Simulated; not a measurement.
**Geometry relaxation of Ti₃C₂ (part 1 of 2)**

Ti₃C₂ (P6₃/mmc, 10 atoms in the cell), computed with DFT PBEsol, scalar-relativistic, plane waves, PAW, no spin polarisation.

The structure derives from a Materials Project entry. It belongs to a series of runs on one base structure; here: cell and atoms relaxed tightly for response.

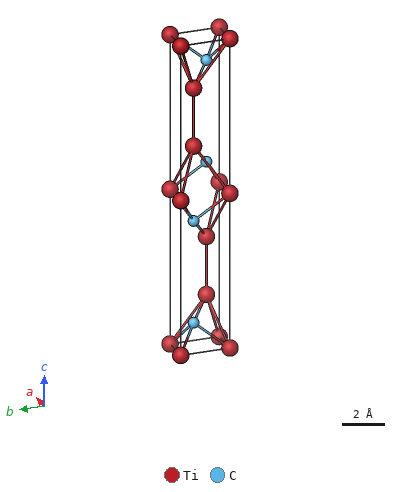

The input geometry (ball-and-stick view of the cell of the calculation, seen at an oblique angle). An atom can appear more than once, as a periodic image.

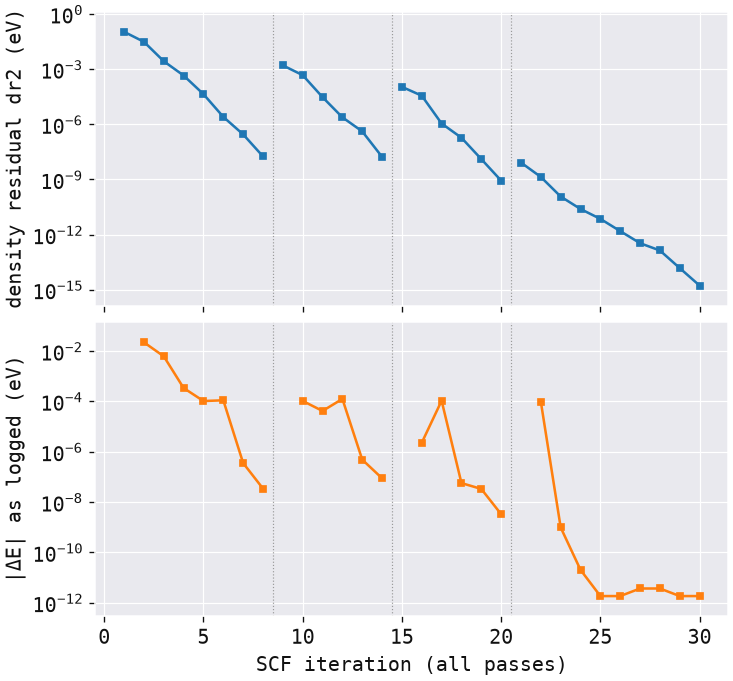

Convergence of the self-consistent field: density residual dr2 and size of the energy change against the SCF iteration. The dotted lines part the SCF passes of the relaxation: geometry steps, rejected trials and re-solves on a re-selected basis. The passes take 8, 6, 6 and 10 iterations.

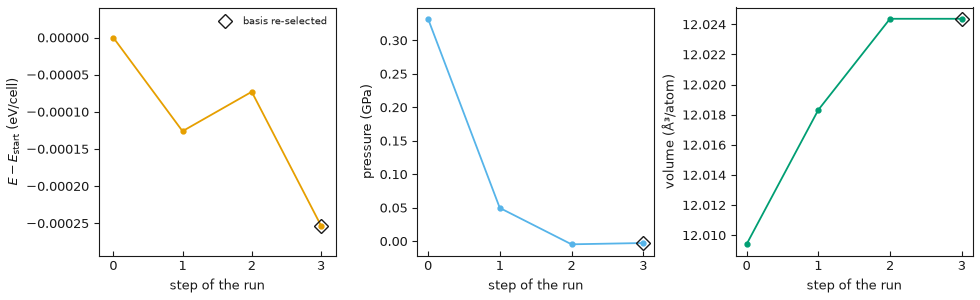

Progress of the relaxation, step by step (the first geometry is step 0 here and step 1 in the log). The atoms keep their places relative to the cell (all moves are under 0.005 Å). The volume changes by +0.1 %, with a = b 3.042 → 3.044 Å (+0.1 %), c 14.985 → 14.988 Å (0.0 %). The space group stays P6_3/mmc (No. 194). Over 2 geometry steps the energy falls by 0.1 meV per cell of the calculation. The largest force component goes from 0.028 to 0.0008 eV/Å. Pressure: 0.33 GPa at the start and 0.00 GPa at the end. A last SCF at the same geometry on a re-selected plane-wave basis shifts the energy by −0.2 meV per cell of the calculation. (Atoms are counted from 1 in the order of the input.)

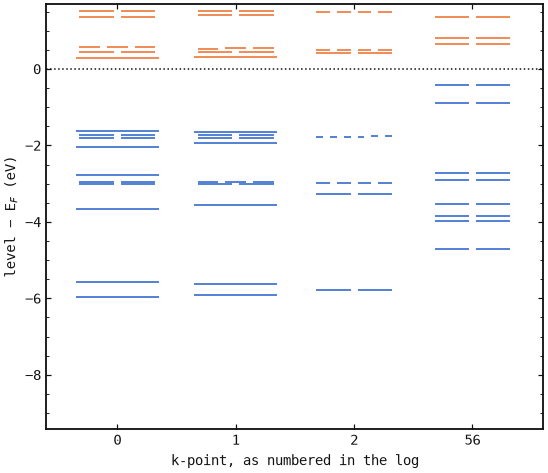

Kohn–Sham levels near the Fermi level (dotted) at the few k-points that the log prints; levels within 0.02 eV of each other stand side by side. The system is metallic on the full mesh.

The input that produced these results follows, with the program's output.

Input:
```yaml
crystal:
  lattice:
    - [3.0420899364, 0.0, 0.0]
    - [-1.5210449682, 2.6345271655, 0.0]
    - [0.0, 0.0, 14.9846493916]
  atoms:
    - { symbol: Ti, position: [0.3333333333, 0.6666666667, 0.8437914633] }
    - { symbol: Ti, position: [0.6666666667, 0.3333333333, 0.3437914633] }
    - { symbol: Ti, position: [0.6666666667, 0.3333333333, 0.1562085367] }
    - { symbol: Ti, position: [0.3333333333, 0.6666666667, 0.6562085367] }
    - { symbol: Ti, position: [0.0, 0.0, 0.0] }
    - { symbol: Ti, position: [0.0, 0.0, 0.5] }
    - { symbol: C, position: [0.6666666667, 0.3333333333, 0.9143810502] }
    - { symbol: C, position: [0.3333333333, 0.6666666667, 0.4143810502] }
    - { symbol: C, position: [0.6666666667, 0.3333333333, 0.5856189498] }
    - { symbol: C, position: [0.3333333333, 0.6666666667, 0.0856189498] }
basis:
  ecutwfc: 420
kpoints:
  mp_grid: { grid: [12, 12, 4] }
hamiltonian:
  xc: pbesol
scf:
  occupations: { method: fermi_dirac, width: 0.15 }
output:
  forces: true
  stress: true
  eigenvalues: true
relax:
  adjacent_minimum: "off"
  f_tol: 0.001
  max_steps: 60
  cell: { stress_tol: 0.01 }
```

Command:
```bash
dft run input.yaml --threads 4 --pin off --max-ram 12288MiB --backend cpu --events-out ev --progress --plain --runs-dir out
```

What the program printed:
```
band count auto-derived: 56 (N_el = 88.0; filled up to band 44; 54 by the electrons, moments and atoms)
Engine: dft, x86_64-unknown-linux-gnu
Pseudopotentials: kind: paw
Pseudopotential: Ti, paw, valence charge 12, recommended cutoff 420 eV (normal), Ti.paw
Pseudopotential: C, paw, valence charge 4, recommended cutoff 420 eV (normal), C.paw
Functional definition: PBEsol
  exchange = pbesol_x
  correlation = pbesol_c
Crystal: 10 atoms, lattice volume = 120.094 Å³
Basis set: ecut = 420 eV, 2355 PW (Γ), exchange–correlation on 48×48×216 points (8 copies of the dense FFT grid, shifted against one another)
Bands: 56, of which v1, the nominal top of the filled ones, is band 44 counted from 1 (43 counted from 0)
Symmetry: 24 space group operations
Space group: P63/mmc (ITA 194), of the structure as read, at distance tolerance 4.9e-5 Å
k-points: 57 of 576
Non-local potential: Ti, projectors of the file, l = 0: 3, l = 1: 2, l = 2: 3, l = 3: 1
Non-local potential: C, projectors of the file, l = 0: 2, l = 1: 2, l = 2: 1
PAW form: soft (Blöchl's): semilocal exchange-correlation on the pseudo side does not see the compensation charge
PAW frozen core: Ti, regenerated for the run's functional, and the local potential with it (the file was generated under x = pbe(κ = 0.804, μ = 0.2195149727645171), c = pbe(β = 0.06672455060314922))
PAW frozen core: C, regenerated for the run's functional, and the local potential with it (the file was generated under x = pbe(κ = 0.804, μ = 0.2195149727645171), c = pbe(β = 0.06672455060314922))
PAW one-centre angular grid: Ti, 590 points (default); XC on 64 Gauss nodes
PAW one-centre angular grid: C, 110 points (default); XC on 64 Gauss nodes
Initial density: superposition of atomic densities (neutral atoms: chi_scale 0, normalization atom), corrected by the library's trained network
Initial wavefunctions: pseudopotential atomic-orbital guess
Functional: x = pbesol(κ = 0.804, μ = 0.12345679012345678), c = pbesol(β = 0.046)
SCF iter   1: F=—  HF=-15837.971901 eV  |F-HF|=—  |Δ(HF+E_count)|=         —  Δρ=9.29e-3  dr2=1.06e-1  ethr=1.77e-3  ⟨swp⟩=4.6  Hψ=11968  notcnv=0
preconditioner: auto → Kerker (q_TF=auto, 2.591 Å⁻¹)  [metal: Δε(μ)=0.043 eV  Ē_g=5.976 eV  σ=0.150 eV  W_gap=0.07  n_scr=42 (ndim 8)  ℏωp=21.4 eV  f_vac=0.000  D(μ)=3.27/eV (n_scr^D=10)]
SCF iter   2: F=—  HF=-15837.949666 eV  |F-HF|=—  |Δ(HF+E_count)|=   2.22e-2  Δρ=4.74e-3  dr2=3.03e-2  ethr=1.21e-4  ⟨swp⟩=2.2  Hψ=4184  notcnv=0
SCF iter   3: F=—  HF=-15837.943506 eV  |F-HF|=—  |Δ(HF+E_count)|=   6.16e-3  Δρ=1.08e-3  dr2=2.67e-3  ethr=3.44e-5  ⟨swp⟩=2.0  Hψ=4135  notcnv=0
SCF iter   4: F=—  HF=-15837.943166 eV  |F-HF|=—  |Δ(HF+E_count)|=   3.39e-4  Δρ=4.55e-4  dr2=4.47e-4  ethr=3.03e-6  ⟨swp⟩=2.0  Hψ=4096  notcnv=0
SCF iter   5: F=—  HF=-15837.943064 eV  |F-HF|=—  |Δ(HF+E_count)|=   1.03e-4  Δρ=1.21e-4  dr2=4.33e-5  ethr=5.08e-7  ⟨swp⟩=2.1  Hψ=4238  notcnv=0
SCF iter   6: F=—  HF=-15837.942953 eV  |F-HF|=—  |Δ(HF+E_count)|=   1.10e-4  Δρ=3.34e-5  dr2=2.52e-6  ethr=4.92e-8  ⟨swp⟩=2.2  Hψ=4066  notcnv=0
SCF iter   7: F=—  HF=-15837.942953 eV  |F-HF|=—  |Δ(HF+E_count)|=   3.52e-7  Δρ=9.72e-6  dr2=2.81e-7  ethr=2.86e-9  ⟨swp⟩=2.2  Hψ=4673  notcnv=0
SCF iter   8: F=-15837.942953 eV  HF=-15837.942953 eV  |F-HF|=1.16e-8  |Δ(HF+E_count)|=   3.40e-8  Δρ=2.74e-6  dr2=1.79e-8  ethr=1.14e-10  ⟨swp⟩=5.0  Hψ=10193  notcnv=0
SCF 1 converged in 8 iterations: F = -15837.942953 eV  dr2 = 1.79e-8
  greatest PAW one-centre occupation: 0.999 electrons in one spin orbital (limit 2), on the Ti atom at site 5 (counted from 0), in its partial waves of l = 0
relax step   1: F+E_penalty+E_count = -15837.94295297 eV  Δ(F+E_penalty+E_count) = +0.000e0 eV  max|allowed force component| = 2.822e-2 eV/Å  Δτ_max = 0.0000 Å  P = +0.332 GPa  Ω = 120.094 Å³  (8 SCF iters, dr2 threshold 1.00e-7 eV, accepted)
Crystal: 10 atoms, lattice volume = 120.183 Å³
Initial density: handed on by an earlier stage of this run
Initial wavefunctions: those handed on with the density
iter 1 solved again at ethr=2.09e-6 eV; its pass at ethr=3.10e-3 eV (dr2=1.84e-3 eV) is discarded
SCF iter   1: F=—  HF=-15837.943349 eV  |F-HF|=—  |Δ(HF+E_count)|=         —  Δρ=5.71e-4  dr2=1.59e-3  ethr=2.09e-6  ⟨swp⟩=1.4  Hψ=11720  notcnv=0
preconditioner: auto → Kerker (q_TF=auto, 2.590 Å⁻¹)  [metal: Δε(μ)=0.015 eV  Ē_g=5.982 eV  σ=0.150 eV  W_gap=0.02  n_scr=42 (ndim 8)  ℏωp=21.4 eV  f_vac=0.000  D(μ)=3.34/eV (n_scr^D=10)]
SCF iter   2: F=—  HF=-15837.943246 eV  |F-HF|=—  |Δ(HF+E_count)|=   1.04e-4  Δρ=2.55e-4  dr2=4.67e-4  ethr=1.81e-6  ⟨swp⟩=1.1  Hψ=3198  notcnv=0
SCF iter   3: F=—  HF=-15837.943204 eV  |F-HF|=—  |Δ(HF+E_count)|=   4.15e-5  Δρ=5.53e-5  dr2=2.98e-5  ethr=5.30e-7  ⟨swp⟩=1.8  Hψ=3470  notcnv=0
SCF iter   4: F=—  HF=-15837.943079 eV  |F-HF|=—  |Δ(HF+E_count)|=   1.25e-4  Δρ=3.15e-5  dr2=2.39e-6  ethr=3.39e-8  ⟨swp⟩=2.0  Hψ=3845  notcnv=0
SCF iter   5: F=—  HF=-15837.943079 eV  |F-HF|=—  |Δ(HF+E_count)|=   4.82e-7  Δρ=1.29e-5  dr2=4.10e-7  ethr=2.72e-9  ⟨swp⟩=2.0  Hψ=4387  notcnv=0
SCF iter   6: F=-15837.943079 eV  HF=-15837.943079 eV  |F-HF|=7.83e-9  |Δ(HF+E_count)|=   8.76e-8  Δρ=3.39e-6  dr2=1.69e-8  ethr=3.39e-10  ⟨swp⟩=5.9  Hψ=10711  notcnv=0
SCF 2 converged in 6 iterations: F = -15837.943079 eV  dr2 = 1.69e-8
relax step   2: F+E_penalty+E_count = -15837.94307874 eV  Δ(F+E_penalty+E_count) = -1.258e-4 eV  max|allowed force component| = 3.443e-3 eV/Å  Δτ_max = 0.0020 Å  P = +0.050 GPa  Ω = 120.183 Å³  energy of the carried Pulay correction = -1.008e-4 eV  (6 SCF iters, dr2 threshold 2.98e-7 eV, accepted)
Crystal: 10 atoms, lattice volume = 120.244 Å³
iter 1 solved again at ethr=1.32e-7 eV; its pass at ethr=3.10e-3 eV (dr2=1.16e-4 eV) is discarded
SCF iter   1: F=—  HF=-15837.943130 eV  |F-HF|=—  |Δ(HF+E_count)|=         —  Δρ=1.43e-4  dr2=1.08e-4  ethr=1.32e-7  ⟨swp⟩=1.2  Hψ=11679  notcnv=0
preconditioner: auto → Kerker (q_TF=auto, 2.590 Å⁻¹)  [metal: Δε(μ)=0.015 eV  Ē_g=5.986 eV  σ=0.150 eV  W_gap=0.02  n_scr=42 (ndim 8)  ℏωp=21.4 eV  f_vac=0.000  D(μ)=3.33/eV (n_scr^D=10)]
SCF iter   2: F=—  HF=-15837.943132 eV  |F-HF|=—  |Δ(HF+E_count)|=   2.26e-6  Δρ=7.11e-5  dr2=3.58e-5  ethr=1.22e-7  ⟨swp⟩=1.1  Hψ=3198  notcnv=0
SCF iter   3: F=—  HF=-15837.943026 eV  |F-HF|=—  |Δ(HF+E_count)|=   1.06e-4  Δρ=1.34e-5  dr2=1.10e-6  ethr=4.07e-8  ⟨swp⟩=1.7  Hψ=3356  notcnv=0
SCF iter   4: F=—  HF=-15837.943026 eV  |F-HF|=—  |Δ(HF+E_count)|=   5.64e-8  Δρ=5.74e-6  dr2=1.85e-7  ethr=1.25e-9  ⟨swp⟩=2.0  Hψ=4031  notcnv=0
SCF iter   5: F=—  HF=-15837.943026 eV  |F-HF|=—  |Δ(HF+E_count)|=   3.30e-8  Δρ=2.64e-6  dr2=1.28e-8  ethr=2.10e-10  ⟨swp⟩=2.0  Hψ=4110  notcnv=0
SCF iter   6: F=-15837.943026 eV  HF=-15837.943026 eV  |F-HF|=5.69e-10  |Δ(HF+E_count)|=   3.27e-9  Δρ=7.35e-7  dr2=8.65e-10  ethr=7.30e-12  ⟨swp⟩=4.4  Hψ=9854  notcnv=0
SCF 3 converged in 6 iterations: F = -15837.943026 eV  dr2 = 8.65e-10
relax step   3: F+E_penalty+E_count = -15837.94302605 eV  Δ(F+E_penalty+E_count) = +5.269e-5 eV  max|allowed force component| = 8.080e-4 eV/Å  Δτ_max = 0.0008 Å  P = -0.005 GPa  Ω = 120.244 Å³  energy of the carried Pulay correction = -1.691e-4 eV  (6 SCF iters, dr2 threshold 6.42e-9 eV, accepted)
Initial wavefunctions: pseudopotential atomic-orbital guess (no wavefunctions were taken with the density)
iter 1 solved again at ethr=1.50e-7 eV; its pass at ethr=3.10e-3 eV (dr2=1.32e-4 eV) is discarded
```
